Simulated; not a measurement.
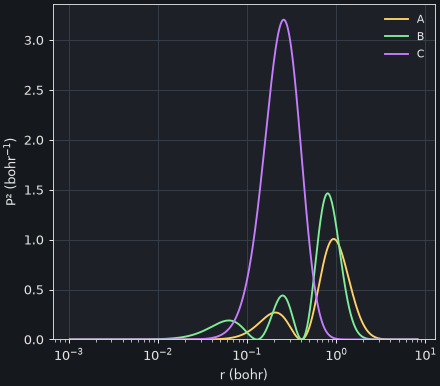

System: In³⁺ (Z = 49, 46 electrons), configuration [Kr] 4d10. The calculation used the in-house radial solver at this level: Dirac Kohn-Sham, PBE, spin-unpolarised, spherical densities, finite nucleus.

The plot shows the radial probability densities P² (large components) of 4p1/2, 3d3/2 and 4d5/2.

**Which curve belongs to which orbital?**

A is 4d5/2; B is 4p1/2; C is 3d3/2. 3d3/2: outer maximum at 0.257 bohr, ⟨r⟩ = 0.322 bohr, 0 nodes, eigenvalue −466.6 eV; 4p1/2: outer maximum at 0.800 bohr, ⟨r⟩ = 0.900 bohr, 2 nodes, eigenvalue −112.3 eV; 4d5/2: outer maximum at 0.934 bohr, ⟨r⟩ = 1.16 bohr, 1 node, eigenvalue −47.5 eV.

The run behind this needed 0.16 s of wall time on one thread (processor not recorded).
